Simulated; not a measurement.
# Run report: AlSi₈Cl₃O₁₆, geometry relaxation (part 2 of 4)

AlSi₈Cl₃O₁₆ (slab, 28 atoms in the cell); DFT PBE, scalar-relativistic, plane waves, PAW, PAW set soft_1, no spin polarisation; cutoff 420 eV, 2×2×1 k-mesh, Fermi–Dirac smearing of 0.05 eV. The structure derives from an entry of the Crystallography Open Database. The input holds or restrains some coordinates. It belongs to a series of runs on one base structure; here: start relaxed.

## What the program printed, continued
```
relax step  16: F+E_penalty+E_count = -17955.47548671 eV  Δ(F+E_penalty+E_count) = -1.365e-2 eV  max|allowed force component| = 3.876e-1 eV/Å  Δτ_max = 0.1499 Å  (7 SCF iters, dr2 threshold 5.20e-5 eV, accepted)
preconditioner: auto → LDOS  [metal: Δε(μ)=0.108 eV  Ē_g=15.284 eV  σ=0.050 eV  W_gap=0.49  n_scr=80 (ndim 8)  ℏωp=20.6 eV  f_vac=0.377  D(μ)=3.84/eV (n_scr^D=12)  β→1.0]
relax step  17: F+E_penalty+E_count = -17955.50034233 eV  Δ(F+E_penalty+E_count) = -2.486e-2 eV  max|allowed force component| = 1.899e-1 eV/Å  Δτ_max = 0.0654 Å  (5 SCF iters, dr2 threshold 6.40e-5 eV, accepted)
preconditioner: auto → LDOS  [metal: Δε(μ)=0.101 eV  Ē_g=15.294 eV  σ=0.050 eV  W_gap=0.47  n_scr=80 (ndim 8)  ℏωp=20.6 eV  f_vac=0.378  D(μ)=3.97/eV (n_scr^D=14)  β→1.0]
relax step  18: F+E_penalty+E_count = -17955.50417909 eV  Δ(F+E_penalty+E_count) = -3.837e-3 eV  max|allowed force component| = 3.880e-1 eV/Å  Δτ_max = 0.0863 Å  (8 SCF iters, dr2 threshold 8.66e-6 eV, accepted)
preconditioner: auto → LDOS  [insulator: Δε(μ)=0.117 eV  Ē_g=15.307 eV  σ=0.050 eV  W_gap=0.53  n_scr=80 (ndim 8)  ℏωp=20.6 eV  f_vac=0.378  D(μ)=3.66/eV (n_scr^D=10)  ε∞_Penn≈2.8  β→1.0]
relax step  19: F+E_penalty+E_count = -17955.51507890 eV  Δ(F+E_penalty+E_count) = -1.090e-2 eV  max|allowed force component| = 8.925e-2 eV/Å  Δτ_max = 0.0409 Å  (5 SCF iters, dr2 threshold 3.61e-5 eV, accepted)
preconditioner: auto → LDOS  [metal: Δε(μ)=0.086 eV  Ē_g=15.296 eV  σ=0.050 eV  W_gap=0.40  n_scr=80 (ndim 8)  ℏωp=20.6 eV  f_vac=0.378  D(μ)=4.24/eV (n_scr^D=18)  β→1.0]
relax step  20: F+E_penalty+E_count = -17955.51553581 eV  Δ(F+E_penalty+E_count) = -4.569e-4 eV  max|allowed force component| = 1.827e-1 eV/Å  Δτ_max = 0.0816 Å  (10 SCF iters, accepted)
preconditioner: auto → LDOS  [metal: Δε(μ)=0.107 eV  Ē_g=15.295 eV  σ=0.050 eV  W_gap=0.49  n_scr=80 (ndim 8)  ℏωp=20.6 eV  f_vac=0.377  D(μ)=3.86/eV (n_scr^D=12)  β→1.0]
relax step  21: F+E_penalty+E_count = -17955.51745452 eV  Δ(F+E_penalty+E_count) = -1.919e-3 eV  max|allowed force component| = 4.388e-2 eV/Å  Δτ_max = 0.0263 Å  (9 SCF iters, accepted)
```

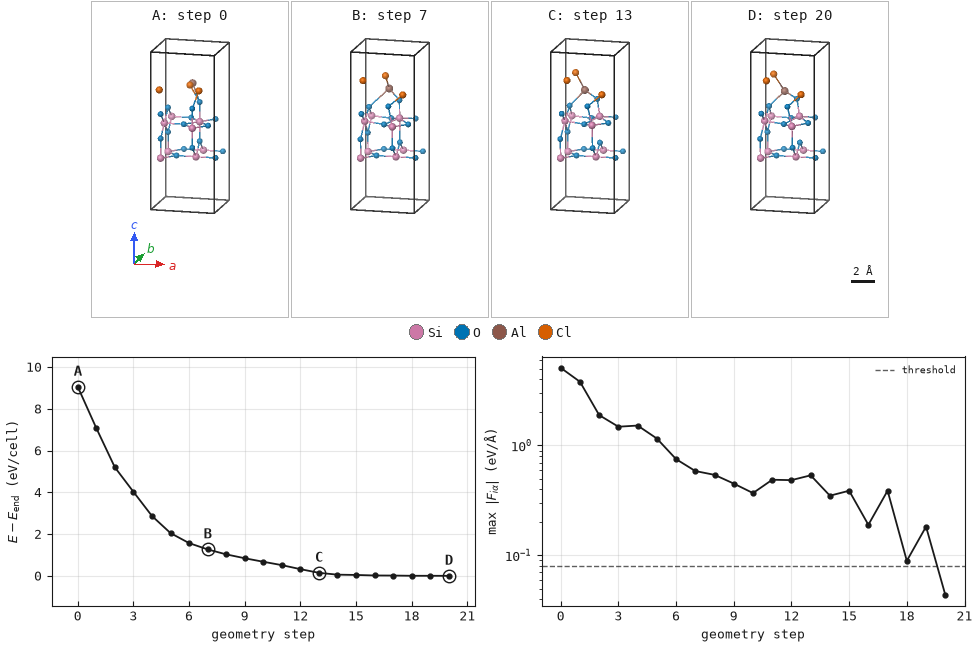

Fig. 1: Frames of the restrained relaxation (ball-and-stick view of the cell of the calculation, with the vacuum cut short (origin shifted), seen slightly off an axis) above the curves, on which the letters mark them (the first geometry is step 0 here and step 1 in the log).

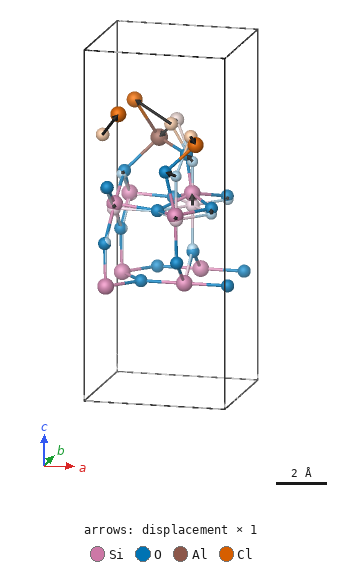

Fig. 2: Start (faint) and end (solid) with the displacements as black arrows, at true length (ball-and-stick view of the cell of the calculation, with the vacuum cut short (origin shifted), seen slightly off an axis). The energy falls by 9.053 eV per cell of the calculation in 20 geometry steps. Largest force component left free by the constraints: 5.1 eV/Å at the start, 0.044 eV/Å at the end. Cl26 moves most: 1.78 Å. Largest moves by element: Cl 1.78 Å, Al 1.04 Å, Si 0.50 Å, O 0.47 Å. The lattice vectors keep their values. Among the contacts that change: O21–Cl26 1.853 → 3.073 Å, O23–Al25 3.170 → 1.965 Å, Al25–Cl27 2.093 → 3.045 Å, O17–Si19 1.810 → 2.433 Å. New near contacts form: O21–Al25 (2.34 → 1.76 Å), O23–Al25 (3.17 → 1.97 Å). Near contacts open: Al25–Cl27 (2.09 → 3.05 Å), O17–Si19 (1.81 → 2.43 Å), O21–Cl26 (1.85 → 3.07 Å). Among the angles that change: Cl26–Al25–Cl28 117.8° → 68.1°, O21–Al25–Cl26 49.0° → 94.1°, Cl27–Al25–Cl28 117.8° → 76.3°. (Atoms are counted from 1 in the order of the input.)

```
Free energy (F): -17955.517455 eV
Harris-Foulkes:  -17955.517455 eV  (|F-HF|=7.89e-9)
Internal energy: -17955.487784 eV  (E = F + TS)
E sigma→0 (E₀):  -17955.502619 eV
Entropy (-TS):   -0.029670 eV (-1.060 meV/atom)
Fermi energy:    3.196774 eV
--- Per-component energies (eV) ---
  E_band       = -933.573589
  E_kinetic    = 3600.520133
  E_local      = -48580.612426  (includes V_loc(G=0)·N_el)
  E_nonlocal   = 1105.237612
  E_hartree    = 22959.519109
  E_xc         = -1972.342785
  E_vxc        = -2245.154792  (∫ρ·V_xc dr)
  E_paw        = -9153.046046  (= ΣΔE_a)
  E_vpaw       = -732.635240  (= ΣTr[D̂ρ^β])
  E_aug_tail   = 0.013060  (compensation charges beyond the density's cutoff)
  E_ewald      = 14085.223558
  E_smearing   = -0.029670  (= −TS)
  E_closure    = 0.000000  (closes the sum)
  Σ components = -17955.517455   (vs F -17955.517455, Δ=0.00e0)
--- Forces (eV/Å), atoms counted from 1 ---
  atom   1  Si    -0.21162665     0.13425081     5.31516310
[...]
  atom   2  Si     0.13311497    -1.03341358    -0.42748183
  atom   3  O     -0.00830230    -0.00173854    -0.01794532
  atom   4  O     -1.25819875     0.02803742    -2.36780617
  atom   5  O      0.00119843    -0.00677426    -0.00219551
  atom   6  O      1.33570212     0.02253177    -2.75978310
  atom   7  Si     0.02819316    -0.02643766     0.00752507
  atom   8  Si    -0.02249717    -0.00778246     0.01459626
  atom   9  O     -0.00201463    -0.01375216     0.01929034
  atom  10  O      0.02824587     0.00018774     0.01631768
  atom  11  O      0.00714288     0.03305696    -0.01416273
  atom  12  O     -0.01135514     0.00587448    -0.00807430
  atom  13  Si    -0.22483022    -0.14532025     5.62175859
  atom  14  Si     0.13128895     1.04557362    -0.36261433
  atom  15  O      0.00135957     0.00454540    -0.01256949
  atom  16  O     -1.28729526    -0.03053462    -2.30408996
  atom  17  O     -0.00283204     0.00197512     0.00028140
  atom  18  O      1.38025895    -0.02473637    -2.65899977
  atom  19  Si     0.02195706     0.00665471    -0.02768052
  atom  20  Si    -0.02068922    -0.01019900    -0.00900938
  atom  21  O     -0.04388298     0.04163469     0.02228183
  atom  22  O     -0.00831489     0.00359123     0.00821036
  atom  23  O     -0.00304130    -0.01985808     0.00577925
  atom  24  O      0.02940164    -0.00057757    -0.00661677
  atom  25  Al     0.01595627     0.01285423    -0.02785954
  atom  26  Cl     0.00575915    -0.00952840    -0.01310234
  atom  27  Cl    -0.02189614    -0.01569576    -0.00732112
  atom  28  Cl     0.00719529     0.00562160    -0.00392106
  max |Σ_I F_I| component: 4.10e-5 eV/Å
--- Relaxed structure (21 steps of the walk, 21 accepted, 0 SCFs on fresh bases) ---
  F+E_penalty+E_count = -17955.51745452 eV   max|allowed force component| = 4.388e-2 eV/Å
  atoms:
    - { symbol: Si, position: [0.0, 0.0, 0.0634966] }
    - { symbol: Si, position: [0.5, 0.25, 0.0634966] }
    - { symbol: O, position: [-0.007756434442916943, 0.0018565949813186527, 0.17603454986031877] }
    - { symbol: O, position: [0.19210000000000002, 0.25, 0.0634966] }
    - { symbol: O, position: [0.5043565137955106, 0.0011969969974431189, 0.1359685776942866] }
    - { symbol: O, position: [0.8079000000000001, 0.25, 0.0634966] }
    - { symbol: Si, position: [0.4941507224272708, -0.0015645774739535562, 0.26086408449086307] }
    - { symbol: Si, position: [0.0056293686521229425, 0.25042363783986316, 0.26283109941428545] }
    - { symbol: O, position: [0.4276394375815198, -0.01643385588422183, 0.3756070273217824] }
    - { symbol: O, position: [0.6924788706543564, 0.2497058026853277, 0.26552791700123946] }
    - { symbol: O, position: [0.013669529746902451, -0.010849000381263794, 0.3254888220464103] }
    - { symbol: O, position: [0.30783322964712545, 0.25376381961015815, 0.25047455788297573] }
    - { symbol: Si, position: [0.0, 0.5, 0.0634966] }
    - { symbol: Si, position: [0.5, 0.7500000000000001, 0.0634966] }
    - { symbol: O, position: [-0.009319294912429521, 0.4982090876636468, 0.1781557744105528] }
    - { symbol: O, position: [0.19210000000000002, 0.7500000000000001, 0.0634966] }
    - { symbol: O, position: [0.5030808271950863, 0.49961178035679954, 0.1276026893522962] }
    - { symbol: O, position: [0.8079000000000001, 0.7500000000000001, 0.0634966] }
    - { symbol: Si, position: [0.49744552209351717, 0.49763270001711646, 0.28210035722239507] }
    - { symbol: Si, position: [-0.006426100178278303, 0.7535138748449541, 0.2521445661538419] }
    - { symbol: O, position: [0.455961036280372, 0.5044844181791905, 0.383013972882731] }
    - { symbol: O, position: [0.6884287192885454, 0.7476512210866711, 0.25920770488840206] }
    - { symbol: O, position: [0.012599718187350908, 0.517239414404701, 0.3295254400418127] }
    - { symbol: O, position: [0.30610039966898756, 0.7455449943966177, 0.2484475415871819] }
    - { symbol: Al, position: [0.2185704935344546, 0.6899538166378923, 0.4086522879664925] }
    - { symbol: Cl, position: [0.10579001493106245, 0.42877320740256913, 0.5256682205063051] }
    - { symbol: Cl, position: [0.6390724330099863, 1.0005232988349617, 0.4504486077219988] }
    - { symbol: Cl, position: [0.10742291134396567, 0.9256124862154885, 0.5255336966174254] }
```

## Trajectory as extended XYZ (Å, eV, eV/Å), 21 frames, from step=1 to step=21
```
28
Lattice="5.8780 0.0000 0.0000 0.0000 5.3204 0.0000 0.0000 0.0000 15.7489" Properties=species:S:1:pos:R:3:forces:R:3 step=1 energy=-17946.46453
Si    0.0000    0.0000    1.0000   -0.0043   0.0044   4.7509
Si    2.9390    1.3301    1.0000   -0.0008  -0.0004  -0.7043
O     0.0000    0.0000    2.8098   -0.0556  -0.0679  -3.7713
O     1.1292    1.3301    1.0000   -0.8756  -0.0162  -2.0487
O     2.9390    0.0000    2.1292    0.0034  -0.0566  -1.1165
O     4.7489    1.3301    1.0000    0.8739  -0.0106  -2.0471
Si    2.9390    0.0000    3.9390    0.4351   0.5481   1.2558
Si    0.0000    1.3301    3.9390    0.0529   0.4141   5.0865
O     2.9390    0.0000    5.7489   -2.4299  -1.1818   0.4367
O     4.0682    1.3301    3.9390   -0.0329  -0.0866  -0.9078
O     0.0000    0.0000    5.0682    0.2387  -0.0117  -2.6126
O     1.8098    1.3301    3.9390    0.0084  -0.4535  -1.0723
Si    0.0000    2.6602    1.0000   -0.0047  -0.0047   4.7912
Si    2.9390    3.9903    1.0000    0.0055   0.0003  -0.7342
O     0.0000    2.6602    2.8098    0.0388   0.0504  -3.9400
O     1.1292    3.9903    1.0000   -0.8751   0.0141  -2.0405
O     2.9390    2.6602    2.1292   -0.0192   0.0459  -1.1018
O     4.7489    3.9903    1.0000    0.8781   0.0108  -2.0446
Si    2.9390    2.6602    3.9390   -0.3263  -0.6747   2.4008
Si    0.0000    3.9903    3.9390   -0.2040  -0.4137   4.9254
O     2.9390    2.6602    5.7489    1.1460   1.4643   0.8460
O     4.0682    3.9903    3.9390   -0.3305  -0.1957  -0.6822
O     0.0000    2.6602    5.0682    0.1849   0.2626  -0.9430
O     1.8098    3.9903    3.9390    0.1751   0.5445  -0.7405
Al    1.8631    4.2768    7.0589   -0.8102  -0.0318  -3.2100
Cl    2.1514    2.2269    7.3694   -2.0649   1.2915   1.0718
Cl    3.4941    5.5513    7.3694    1.2830  -0.5226   1.5533
Cl   -0.0562    5.0520    7.3694    2.7068  -0.9245   2.5977
28
Lattice="5.8780 0.0000 0.0000 0.0000 5.3204 0.0000 0.0000 0.0000 15.7489" Properties=species:S:1:pos:R:3:forces:R:3 step=2 energy=-17948.44462
Si    0.0000    0.0000    1.0000   -0.0182   0.0058   5.1329
Si    2.9390    1.3301    1.0000    0.0058   0.1410  -0.6166
O    -0.0043    0.0013    2.7934   -0.0491  -0.0567  -2.9567
O     1.1292    1.3301    1.0000   -0.9185  -0.0154  -2.2294
O     2.9428    0.0000    2.1227   -0.0095  -0.0368  -0.8715
O     4.7489    1.3301    1.0000    0.9159   0.0235  -2.2444
Si    2.9419    0.0053    3.9497    0.4895   0.3452   0.8829
Si    0.0023    1.3361    3.9694    0.0542   0.0111   3.8012
O     2.8911   -0.0076    5.7631   -2.1679  -0.6084   0.3770
O     4.0701    1.3326    3.9371   -0.0906  -0.0768  -0.4906
O     0.0118   -0.0006    5.0645    0.0937  -0.0738  -1.5976
O     1.8102    1.3269    3.9279    0.1570  -0.1142  -0.6163
Si    0.0000    2.6602    1.0000   -0.0105  -0.0019   5.0594
Si    2.9390    3.9903    1.0000    0.0106  -0.1420  -0.6312
O     0.0004    2.6616    2.7902    0.0292   0.0294  -2.7384
O     1.1292    3.9903    1.0000   -0.9178   0.0193  -2.2204
O     2.9366    2.6600    2.1334    0.0075   0.0476  -1.0779
O     4.7489    3.9903    1.0000    0.9214  -0.0159  -2.2381
Si    2.9367    2.6589    3.9757   -0.2600  -0.4778   1.9544
Si   -0.0011    3.9879    3.9665   -0.2040  -0.0073   3.5770
O     2.9766    2.7087    5.8037    0.7792   1.2284   0.1990
O     4.0640    3.9882    3.9389   -0.1399  -0.1258  -0.4107
O     0.0120    2.6661    5.0811    0.1465   0.2284  -0.9062
O     1.8120    3.9986    3.9325    0.1224   0.2862  -0.4948
Al    1.8353    4.2606    6.9515   -0.0806   0.1517  -3.0679
Cl    2.0668    2.2538    7.3914   -1.4967  -0.1464   1.0893
Cl    3.5067    5.5068    7.3943    0.9636  -0.1758   1.0573
Cl    0.0329    5.0237    7.5431    1.6710  -0.4404   2.2726
28
Lattice="5.8780 0.0000 0.0000 0.0000 5.3204 0.0000 0.0000 0.0000 15.7489" Properties=species:S:1:pos:R:3:forces:R:3 step=3 energy=-17950.32279
Si    0.0000    0.0000    1.0000   -0.0289   0.0052   5.4972
Si    2.9390    1.3301    1.0000    0.0138   0.2056  -0.8319
O    -0.0090    0.0012    2.7441   -0.0168  -0.0143  -0.7766
O     1.1292    1.3301    1.0000   -0.9986  -0.0164  -2.6117
O     2.9462   -0.0002    2.1062   -0.0138   0.0058  -0.2554
O     4.7489    1.3301    1.0000    1.0002   0.0502  -2.6510
Si    2.9499    0.0123    3.9662    0.3593  -0.0151   0.4885
Si    0.0045    1.3363    4.0236    0.0589   0.1462   1.1579
O     2.8035   -0.0013    5.7794   -1.1991   0.5692  -0.6523
O     4.0698    1.3321    3.9384    0.1372  -0.0873  -0.0916
O     0.0156   -0.0049    5.0542    0.0574  -0.0600  -0.3309
O     1.8157    1.3268    3.9181   -0.1253   0.0609  -0.2606
Si    0.0000    2.6602    1.0000   -0.0172  -0.0023   5.5007
Si    2.9390    3.9903    1.0000    0.0170  -0.2054  -0.8294
O     0.0009    2.6620    2.7506   -0.0002  -0.0031  -0.7457
O     1.1292    3.9903    1.0000   -0.9973   0.0205  -2.6072
O     2.9364    2.6604    2.1161    0.0262   0.0207  -0.5074
O     4.7489    3.9903    1.0000    1.0081  -0.0394  -2.6437
Si    2.9312    2.6542    4.0251   -0.0280  -0.0814   1.5356
Si   -0.0066    3.9901    4.0115   -0.2167  -0.0924   0.7572
O     3.0061    2.7676    5.8359    0.2497   1.0000  -0.5182
O     4.0603    3.9851    3.9390    0.1224   0.0922  -0.1630
O     0.0218    2.6754    5.0794    0.1431   0.0851  -0.3011
O     1.8146    4.0071    3.9228   -0.1306   0.1025  -0.2379
Al    1.8280    4.2437    6.7894   -0.4386  -1.1040  -1.5885
Cl    1.9871    2.2353    7.4267   -1.3264  -0.0218   1.1970
Cl    3.5347    5.4801    7.4155    1.0269  -0.2901   0.5847
Cl    0.1352    5.0046    7.7043    1.3206  -0.3298   1.8895
28
Lattice="5.8780 0.0000 0.0000 0.0000 5.3204 0.0000 0.0000 0.0000 15.7489" Properties=species:S:1:pos:R:3:forces:R:3 step=4 energy=-17951.49383
Si    0.0000    0.0000    1.0000   -0.0371   0.0113   5.8339
Si    2.9390    1.3301    1.0000    0.0230   0.2481  -0.8346
O    -0.0115    0.0025    2.7244   -0.0111   0.0003   0.0819
O     1.1292    1.3301    1.0000   -1.1064  -0.0132  -2.8659
O     2.9483    0.0009    2.1005   -0.0027   0.0384  -0.0738
O     4.7489    1.3301    1.0000    1.1168   0.0560  -2.9331
Si    2.9589    0.0211    3.9780    0.1170  -0.2429   0.2339
Si    0.0073    1.3407    4.0561    0.0891   0.0304  -0.0559
O     2.7317    0.0413    5.7587   -0.7477   0.8678   0.2554
O     4.0764    1.3337    3.9457    0.0879   0.0519   0.0634
O     0.0196   -0.0081    5.0559    0.0543  -0.0843   0.3679
O     1.8143    1.3345    3.9106   -0.0863   0.0963  -0.1781
Si    0.0000    2.6602    1.0000   -0.0268  -0.0076   5.8803
Si    2.9390    3.9903    1.0000    0.0230  -0.2105  -0.8238
O    -0.0005    2.6625    2.7325   -0.0330   0.0053   0.0212
O     1.1292    3.9903    1.0000   -1.1060   0.0292  -2.8659
O     2.9387    2.6619    2.1046    0.0364  -0.0145  -0.3667
O     4.7489    3.9903    1.0000    1.1275  -0.0322  -2.9234
Si    2.9272    2.6578    4.0759    0.1380   0.1497   1.2470
Si   -0.0139    3.9909    4.0287   -0.1328   0.0153  -0.5273
O     3.0013    2.8259    5.8318   -0.0537   0.7627  -0.7975
O     4.0636    3.9910    3.9402    0.1411   0.1703  -0.1425
O     0.0310    2.6817    5.0746    0.1164   0.1341   0.2599
O     1.8106    4.0143    3.9130   -0.1096   0.0552  -0.2012
Al    1.8108    4.1816    6.6864   -0.3293  -1.2834  -1.0077
Cl    1.9036    2.2164    7.5003   -1.0695  -0.2255   1.4289
Cl    3.5843    5.4391    7.4111    0.9390  -0.3532  -0.5592
Cl    0.2434    4.9728    7.8653    0.8406  -0.2555   1.4819
```

The PBE relaxation behind this (28 atoms in its input) took 2.3 min (wall time) on 2 threads of Arm Neoverse V1, with a peak memory of 0.87 GiB. The command was `dft run input.yaml --threads 2 --pin off --max-ram 5120MiB --backend cpu --events-out ev --progress --plain --runs-dir out`. The host was shared, and the program was a development build.
